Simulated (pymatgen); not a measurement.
# Neutron powder lines of NbC

Niobocarbide (NbC) in the cubic space group Fm3̄m, a = 4.469 Å. What is shown is a simulation from the crystal structure: neutrons of 1.494 Å, from 0° to 80°, kinematic theory, B factors of 1.1 to 2.0 Å². Lines under 0.5 % of the strongest are left out. Each line is drawn as a peak 0.20° wide.

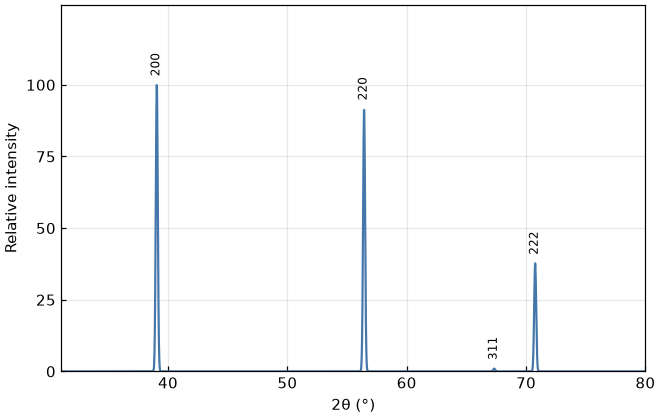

The strongest line is (200) at 2θ = 39.06°, which by Bragg's law belongs to a spacing of 2.235 Å. The next strongest, (220) at 56.43°, reaches 92 % of it. Three lines reach a fifth of the strongest: (200), (220) and (222). In a cubic cell a = d√(h² + k² + l²); (200) at 39.06° has d = 2.2346 Å and so gives a = 2.2346 × √4 = 4.469 Å.

Run time: 3.2 s on 1 thread of Arm Neoverse N1, shared host (pymatgen, neutron powder pattern, NbC).
